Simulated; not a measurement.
## Ti27BO27: geometry relaxation (part 1 of 4)

System: Ti27BO27 (defect cell, 55 atoms in the cell).
Method: DFT PBE, scalar-relativistic, plane waves, PAW, spin-polarised.

The structure derives from a Materials Project entry.

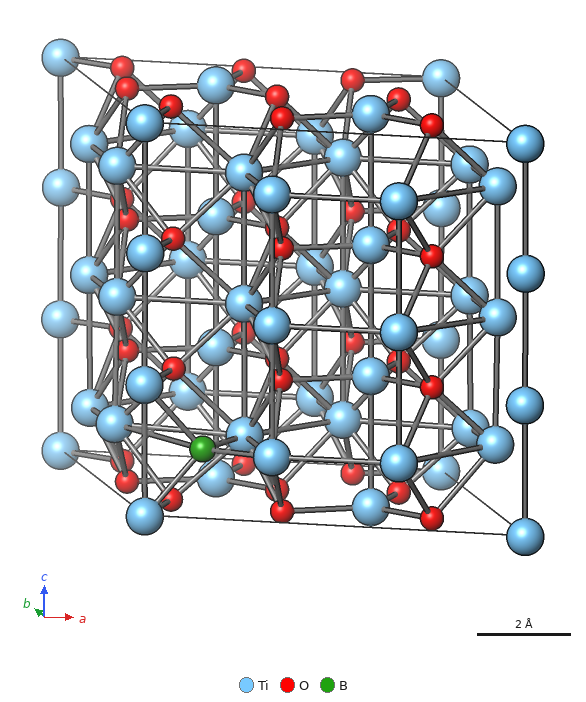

**Figure 1.** The structure as given in the input (ball-and-stick view of the cell of the calculation, seen slightly off an axis). An atom can appear more than once, as a periodic image.

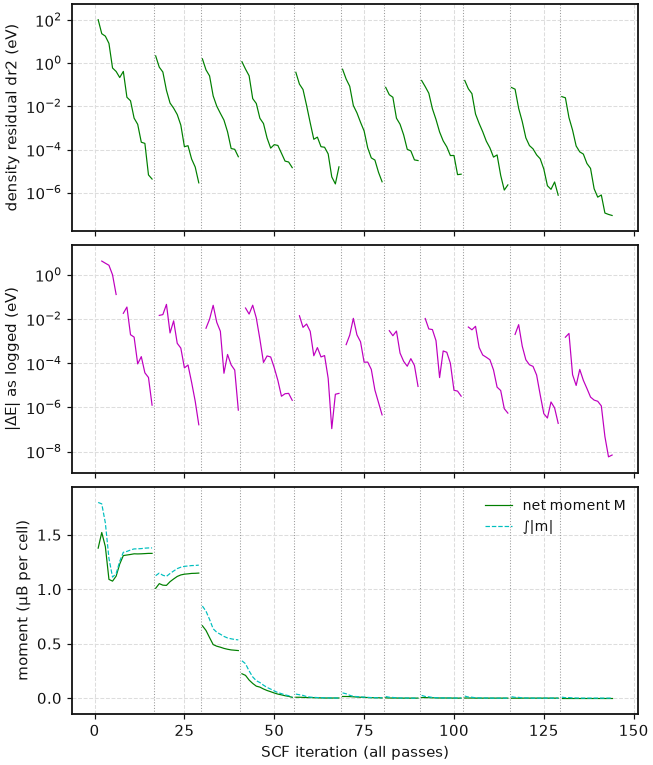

**Figure 2.** Convergence of the self-consistent field: density residual dr2, size of the energy change and magnetic moment against the SCF iteration. The dotted lines part the SCF passes of the relaxation: geometry steps, rejected trials and re-solves on a re-selected basis. The 11 passes take 10 to 16 iterations each, 144 in all. The net moment goes from 1.4 to 0.0 μB per cell, and ∫|m| falls to zero.

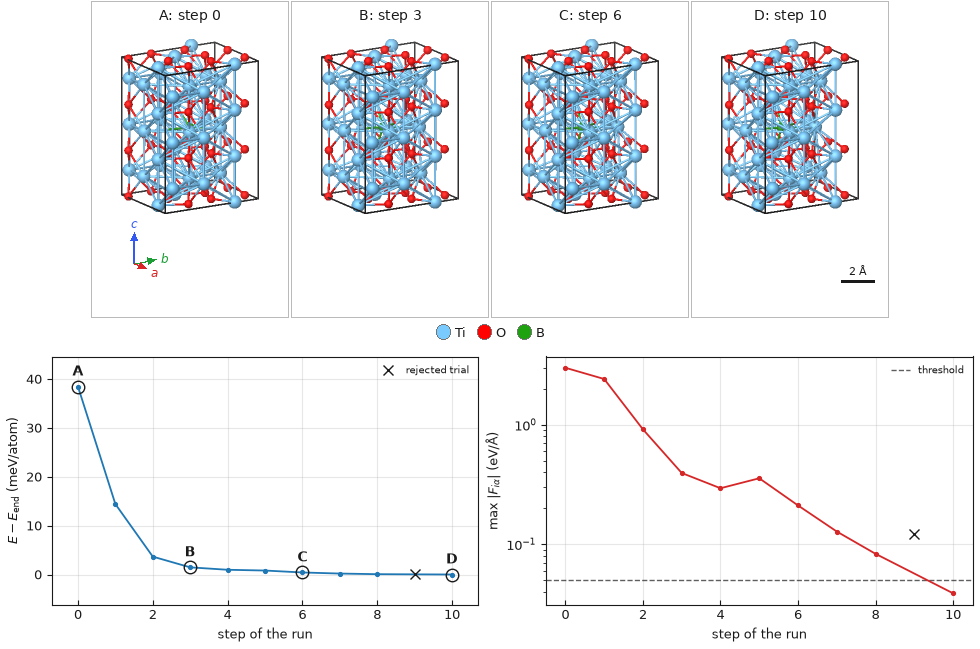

**Figure 3.** Frames of the relaxation (ball-and-stick view of the cell of the calculation (origin shifted), seen slightly off an axis) above the curves, on which the letters mark them (the first geometry is step 0 here and step 1 in the log).

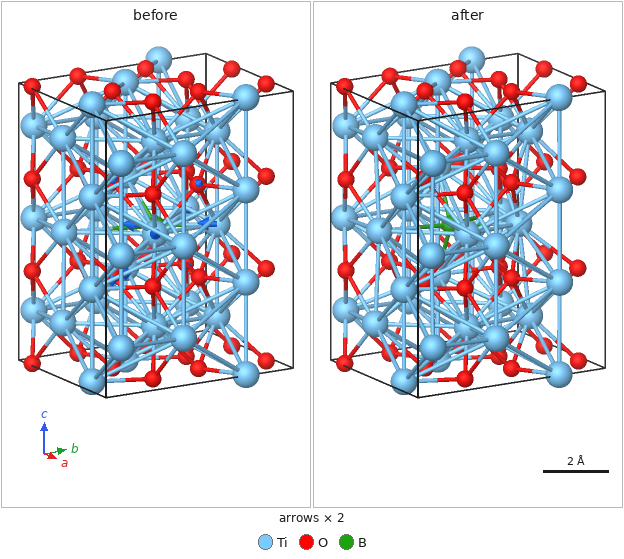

**Figure 4.** Before (left) and after (right) the relaxation, at one scale (ball-and-stick view of the cell of the calculation (origin shifted), seen slightly off an axis). The blue arrows give the displacements, magnified 2 times. The largest move is that of B55, 0.53 Å. Largest moves by element: B 0.53 Å, Ti 0.32 Å, O 0.18 Å. The cell stays as it was. Among the contacts that change: Ti10–B55 3.108 → 2.552 Å, Ti19–Ti20 2.883 → 3.348 Å, Ti4–Ti19 3.225 → 3.532 Å, Ti4–Ti20 3.228 → 3.532 Å. Among the angles that change: Ti1–B55–Ti4 163.5° → 139.1°, Ti19–B55–Ti20 96.8° → 117.7°, Ti10–B55–Ti19 75.0° → 93.6°. After 10 geometry steps the energy has fallen by 38.4 meV per atom. Largest force component: 3 eV/Å at the start, 0.039 eV/Å at the end. The line search rejected the trial step at point 9 (counted from 0) and went back. (Atoms are counted from 1 in the order of the input.)

These pictures come from the run below.

## The input
```yaml
crystal:
  lattice:
    - [7.483632, 4.320677, 0.0]
    - [-7.483632, 4.320677, 0.0]
    - [0.0, 0.0, 8.61994]
  atoms:
    - { symbol: Ti, position: [-0.0080170483, 0.3272532341, 0.1769170654] }
    - { symbol: Ti, position: [0.0, 0.333333, 0.5] }
    - { symbol: Ti, position: [0.0, 0.333333, 0.833333] }
    - { symbol: Ti, position: [0.3338424854, 0.0036374479, 0.1644116565], spin: 0.5 }
    - { symbol: Ti, position: [0.333333, 0.0, 0.5] }
    - { symbol: Ti, position: [0.333333, 0.0, 0.833333] }
    - { symbol: Ti, position: [0.666667, 0.666667, 0.166667] }
    - { symbol: Ti, position: [0.666667, 0.666667, 0.5] }
    - { symbol: Ti, position: [0.666667, 0.666667, 0.833333] }
    - { symbol: Ti, position: [0.0036295855, 0.6713414371, 0.1616277704] }
    - { symbol: Ti, position: [0.0, 0.666667, 0.5] }
    - { symbol: Ti, position: [0.0, 0.666667, 0.833333] }
    - { symbol: Ti, position: [0.3349914708, 0.3332397337, 0.1645799922], spin: 0.5 }
    - { symbol: Ti, position: [0.333333, 0.333333, 0.5] }
    - { symbol: Ti, position: [0.333333, 0.333333, 0.833333] }
    - { symbol: Ti, position: [0.666667, 0.0, 0.166667] }
    - { symbol: Ti, position: [0.666667, 0.0, 0.5] }
    - { symbol: Ti, position: [0.666667, 0.0, 0.833333] }
    - { symbol: Ti, position: [-0.0009385852, 0.0012470256, -0.0032272471], spin: 0.5 }
    - { symbol: Ti, position: [-0.0019257888, 0.000842358, 0.3312865042], spin: 0.5 }
    - { symbol: Ti, position: [0.0, 0.0, 0.666667] }
    - { symbol: Ti, position: [0.333333, 0.666667, 0.0] }
    - { symbol: Ti, position: [0.333333, 0.666667, 0.333333] }
    - { symbol: Ti, position: [0.333333, 0.666667, 0.666667] }
    - { symbol: Ti, position: [0.666667, 0.333333, 0.0] }
    - { symbol: Ti, position: [0.666667, 0.333333, 0.333333] }
    - { symbol: Ti, position: [0.666667, 0.333333, 0.666667] }
    - { symbol: O, position: [0.070373, 0.535186, 0.0] }
    - { symbol: O, position: [0.070373, 0.535186, 0.333333] }
    - { symbol: O, position: [0.070373, 0.535186, 0.666667] }
    - { symbol: O, position: [0.4049569219, 0.2051337177, -0.0032391277] }
    - { symbol: O, position: [0.400339375, 0.199839483, 0.3312129634] }
    - { symbol: O, position: [0.403706, 0.201853, 0.666667] }
    - { symbol: O, position: [0.737039, 0.86852, 0.0] }
    - { symbol: O, position: [0.737039, 0.86852, 0.333333] }
    - { symbol: O, position: [0.737039, 0.86852, 0.666667] }
    - { symbol: O, position: [0.1317256516, 0.8680262516, 0.000143471] }
    - { symbol: O, position: [0.1279029544, 0.8691625601, 0.3377424875] }
    - { symbol: O, position: [0.13148, 0.86852, 0.666667] }
    - { symbol: O, position: [0.464814, 0.535186, 0.0] }
    - { symbol: O, position: [0.464814, 0.535186, 0.333333] }
    - { symbol: O, position: [0.464814, 0.535186, 0.666667] }
    - { symbol: O, position: [0.798147, 0.201853, 0.0] }
    - { symbol: O, position: [0.798147, 0.201853, 0.333333] }
    - { symbol: O, position: [0.798147, 0.201853, 0.666667] }
    - { symbol: O, position: [0.1256221327, 0.2624549537, 0.0026632432] }
    - { symbol: O, position: [0.1331076855, 0.2642911218, 0.336003605] }
    - { symbol: O, position: [0.13148, 0.262961, 0.666667] }
    - { symbol: O, position: [0.464814, 0.929627, 0.0] }
    - { symbol: O, position: [0.464814, 0.929627, 0.333333] }
    - { symbol: O, position: [0.464814, 0.929627, 0.666667] }
    - { symbol: O, position: [0.798147, 0.596294, 0.0] }
    - { symbol: O, position: [0.798147, 0.596294, 0.333333] }
    - { symbol: O, position: [0.798147, 0.596294, 0.666667] }
    - { symbol: B, position: [0.1696508579, 0.0840223266, 0.1632628746], spin: 0.5 }
magnetization:
  spin_polarized: true
basis:
  ecutwfc: 420
  fft_grid_basis: typed
kpoints:
  mp_grid: { grid: [3, 3, 2] }
hamiltonian:
  xc: pbe
  pseudopotentials: { kind: paw }
scf:
  occupations: { method: gaussian, width: 0.05 }
output:
  forces: true
  stress: false
  eigenvalues: false
  bader: false
  write_density: false
  volumetric_format: npy
  populations: true
relax:
  adjacent_minimum: "off"
  max_steps: 30
  f_tol: 0.05
```

Run as:
```bash
dft run input.yaml --threads 8 --pin off --max-ram 16384MiB --backend cpu --events-out ev --progress --plain --runs-dir out
```

## The program's output
```
settings of this run that can trade accuracy for cost: output.eigenvalues: false. Do not mix this run's numbers with those of runs without the same settings; the input reference describes each key
Engine: dft, aarch64-unknown-linux-gnu
Pseudopotentials: kind: paw
Pseudopotential: Ti, paw, valence charge 12, recommended cutoff 420 eV (normal), Ti.paw
Pseudopotential: O, paw, valence charge 6, recommended cutoff 420 eV (normal), O.paw
Pseudopotential: B, paw, valence charge 3, recommended cutoff 420 eV (normal), B.paw
Functional definition: PBE
  parameter kappa = 0.804
  parameter beta = 0.06672455060314922
  exchange = pbe_x(kappa = kappa, mu = beta*pi^2/3)
  correlation = pbe_c(beta = beta)
Crystal: 55 atoms, lattice volume = 557.440 Å³
Basis set: ecut = 420 eV, 10907 PW (Γ), exchange–correlation on 120×120×120 points (8 copies of the dense FFT grid, shifted against one another)
Bands: 301, of which v1, the nominal top of the filled ones, is band 245 counted from 1 (244 counted from 0)
Symmetry: 1 space group operations
Space group: P1 (ITA 1), of the structure as read, at distance tolerance 8.2e-5 Å
Magnetic group: BNS 1.1 (UNI 1), of the structure as read, at distance tolerance 8.2e-5 Å
k-points: 10 of 18 (time reversal used)
Non-local potential: Ti, projectors of the file, l = 0: 3, l = 1: 2, l = 2: 3, l = 3: 1
Non-local potential: O, projectors of the file, l = 0: 2, l = 1: 2, l = 2: 1
Non-local potential: B, projectors of the file, l = 0: 2, l = 1: 2, l = 2: 1
PAW form: soft (Blöchl's): semilocal exchange-correlation on the pseudo side does not see the compensation charge
PAW one-centre angular grid: Ti, 590 points (default); XC on 64 Gauss nodes
PAW one-centre angular grid: O, 110 points (default); XC on 64 Gauss nodes
PAW one-centre angular grid: B, 110 points (default); XC on 64 Gauss nodes
Initial density: superposition of atomic densities (chi_scale 0.1, normalization cell, long waves kept (reshape's long-wave potential 0.07 eV rms))
Starting moments: Σ|m| = 2.5 μB on 5 of 55 sites
Initial wavefunctions: pseudopotential atomic-orbital guess
Functional: x = pbe(κ = 0.804, μ = 0.2195149727645171), c = pbe(β = 0.06672455060314922)
SCF iter   1: F=—  HF=-83030.678228 eV  |F-HF|=—  |Δ(HF+E_count)|=         —  Δρ=5.56e-2 (↑5.54e-2 ↓5.56e-2)  dr2=1.05e2  dr2_m=1.60e-1  M=1.378 μB ∫|m|=1.798 μB  β_m=0.30  ethr=3.10e-3  ⟨swp⟩=5.3  Hψ=22836  notcnv=0
Mixer restart at iter 1: flushing history
preconditioner: auto → Kerker (q_TF=auto, 2.669 Å⁻¹)  [metal: Δε(μ)=0.017 eV  Ē_g=9.141 eV  σ=0.050 eV  W_gap=0.19  n_scr=198 (ndim 8)  ℏωp=26.0 eV  f_vac=0.000  D(μ)=11.87/eV (n_scr^D=70)]
spin=Collinear: Kerker preconditioning applied to the charge; magnetization (m = ρ↑ − ρ↓) channel mixes plain (no charge-response kernel on spin).
SCF iter   2: F=—  HF=-83026.400657 eV  |F-HF|=—  |Δ(HF+E_count)|=    4.28e0  Δρ=2.63e-2 (↑2.54e-2 ↓2.63e-2)  dr2=2.35e1  dr2_m=9.17e-2  M=1.522 μB ∫|m|=1.785 μB  β_m=0.33  ethr=3.10e-3  ⟨swp⟩=3.0  Hψ=13805  notcnv=0  defer=974
SCF iter   3: F=—  HF=-83029.821515 eV  |F-HF|=—  |Δ(HF+E_count)|=    3.42e0  Δρ=1.89e-2 (↑1.70e-2 ↓1.89e-2)  dr2=1.81e1  dr2_m=6.21e-2  M=1.392 μB ∫|m|=1.610 μB  β_m=0.62  ethr=3.10e-3  ⟨swp⟩=2.1  Hψ=9098  notcnv=0  defer=1000
SCF iter   4: F=—  HF=-83032.578487 eV  |F-HF|=—  |Δ(HF+E_count)|=    2.76e0  Δρ=1.22e-2 (↑1.01e-2 ↓1.22e-2)  dr2=8.33e0  dr2_m=3.03e-2  M=1.091 μB ∫|m|=1.284 μB  β_m=0.81  ethr=3.10e-3  ⟨swp⟩=2.5  Hψ=8657  notcnv=0  defer=997
SCF iter   5: F=—  HF=-83031.553932 eV  |F-HF|=—  |Δ(HF+E_count)|=    1.02e0  Δρ=5.59e-3 (↑5.59e-3 ↓5.47e-3)  dr2=6.03e-1  dr2_m=5.60e-3  M=1.075 μB ∫|m|=1.112 μB  β_m=0.75  ethr=1.70e-3  ⟨swp⟩=3.2  Hψ=9325  notcnv=0  defer=975
SCF iter   6: F=—  HF=-83031.684600 eV  |F-HF|=—  |Δ(HF+E_count)|=   1.31e-1  Δρ=3.51e-3 (↑3.10e-3 ↓3.51e-3)  dr2=4.16e-1  dr2_m=3.21e-3  M=1.121 μB ∫|m|=1.144 μB  β_m=0.76  ethr=1.23e-4  ⟨swp⟩=2.3  Hψ=11663  notcnv=0  defer=976
SCF iter   7: F=—  HF=-83031.720206 eV  |F-HF|=—  |Δ(HF+E_count)|=         —  Δρ=2.61e-3 (↑2.37e-3 ↓2.61e-3)  dr2=2.18e-1  dr2_m=3.16e-3  M=1.232 μB ∫|m|=1.257 μB  β_m=0.76  ethr=8.51e-5  ⟨swp⟩=2.1  Hψ=9518  notcnv=0  defer=975
Mixer restart at iter 7: flushing history
SCF iter   8: F=—  HF=-83031.738583 eV  |F-HF|=—  |Δ(HF+E_count)|=   1.84e-2  Δρ=3.45e-3 (↑3.27e-3 ↓3.45e-3)  dr2=4.19e-1  dr2_m=1.39e-3  M=1.310 μB ∫|m|=1.340 μB  β_m=0.57  ethr=4.46e-5  ⟨swp⟩=2.2  Hψ=10601  notcnv=0  defer=975
SCF iter   9: F=—  HF=-83031.703213 eV  |F-HF|=—  |Δ(HF+E_count)|=   3.54e-2  Δρ=1.10e-3 (↑8.85e-4 ↓1.10e-3)  dr2=2.65e-2  dr2_m=7.75e-4  M=1.315 μB ∫|m|=1.348 μB  β_m=0.77  ethr=4.46e-5  ⟨swp⟩=2.0  Hψ=7957  notcnv=0  defer=975
SCF iter  10: F=—  HF=-83031.705193 eV  |F-HF|=—  |Δ(HF+E_count)|=   1.98e-3  Δρ=7.63e-4 (↑7.62e-4 ↓7.63e-4)  dr2=1.82e-2  dr2_m=1.20e-4  M=1.320 μB ∫|m|=1.361 μB  β_m=0.62  ethr=5.42e-6  ⟨swp⟩=2.0  Hψ=8329  notcnv=0  defer=975
SCF iter  11: F=—  HF=-83031.703655 eV  |F-HF|=—  |Δ(HF+E_count)|=   1.54e-3  Δρ=2.38e-4 (↑2.27e-4 ↓2.38e-4)  dr2=2.85e-3  dr2_m=3.49e-5  M=1.326 μB ∫|m|=1.371 μB  β_m=0.66  ethr=3.73e-6  ⟨swp⟩=1.9  Hψ=7499  notcnv=0  defer=975
SCF iter  12: F=—  HF=-83031.703749 eV  |F-HF|=—  |Δ(HF+E_count)|=   9.42e-5  Δρ=1.93e-4 (↑1.84e-4 ↓1.93e-4)  dr2=1.47e-3  dr2_m=1.42e-5  M=1.325 μB ∫|m|=1.372 μB  β_m=0.61  ethr=5.83e-7  ⟨swp⟩=2.0  Hψ=7934  notcnv=0  defer=975
SCF iter  13: F=—  HF=-83031.703548 eV  |F-HF|=—  |Δ(HF+E_count)|=   2.01e-4  Δρ=9.08e-5 (↑8.12e-5 ↓9.08e-5)  dr2=2.18e-4  dr2_m=3.81e-6  M=1.326 μB ∫|m|=1.374 μB  β_m=0.63  ethr=3.01e-7  ⟨swp⟩=2.0  Hψ=8214  notcnv=0  defer=975
SCF iter  14: F=—  HF=-83031.703585 eV  |F-HF|=—  |Δ(HF+E_count)|=   3.72e-5  Δρ=7.25e-5 (↑7.12e-5 ↓7.25e-5)  dr2=1.92e-4  dr2_m=9.16e-7  M=1.328 μB ∫|m|=1.378 μB  β_m=0.53  ethr=4.45e-8  ⟨swp⟩=2.2  Hψ=8893  notcnv=0  defer=975
SCF iter  15: F=—  HF=-83031.703607 eV  |F-HF|=—  |Δ(HF+E_count)|=   2.28e-5  Δρ=1.45e-5 (↑1.45e-5 ↓1.42e-5)  dr2=6.62e-6  dr2_m=2.28e-7  M=1.330 μB ∫|m|=1.380 μB  β_m=0.53  ethr=3.92e-8  ⟨swp⟩=2.0  Hψ=8215  notcnv=0  defer=975
SCF iter  16: F=-83031.703605 eV  HF=-83031.703609 eV  |F-HF|=3.59e-6  |Δ(HF+E_count)|=   1.27e-6  Δρ=1.16e-5 (↑1.02e-5 ↓1.16e-5)  dr2=4.26e-6  dr2_m=1.05e-7  M=1.330 μB ∫|m|=1.380 μB  ethr=1.35e-9  ⟨swp⟩=1.0  Hψ=15061  notcnv=0
SCF 1 converged in 16 iterations: F = -83031.703605 eV  dr2 = 4.26e-6
  greatest PAW one-centre occupation: 0.999 electrons in one spin orbital (limit 2), on the Ti atom at site 0 (counted from 0), in its partial waves of l = 0
relax step   1: F+E_penalty+E_count = -83031.70360514 eV  Δ(F+E_penalty+E_count) = +0.000e0 eV  max|allowed force component| = 3.001e0 eV/Å  Δτ_max = 0.0000 Å  (16 SCF iters, dr2 threshold 6.25e-5 eV, accepted)
Initial density: handed on by an earlier stage of this run
Starting moments: Σ|m| = 2.5 μB on 5 of 55 sites; this step starts from the density that it was given
Initial wavefunctions: those handed on with the density
iter 1 solved again at ethr=4.47e-4 eV; its pass at ethr=3.10e-3 eV (dr2=2.19e0 eV) is discarded
```

Time and hardware: a run of the calculation behind this (55 atoms in its input) took 29 min of wall time on 8 threads of Arm Neoverse V1, with a peak memory of 6.9 GiB. The host was shared with other jobs. The program was a development build.
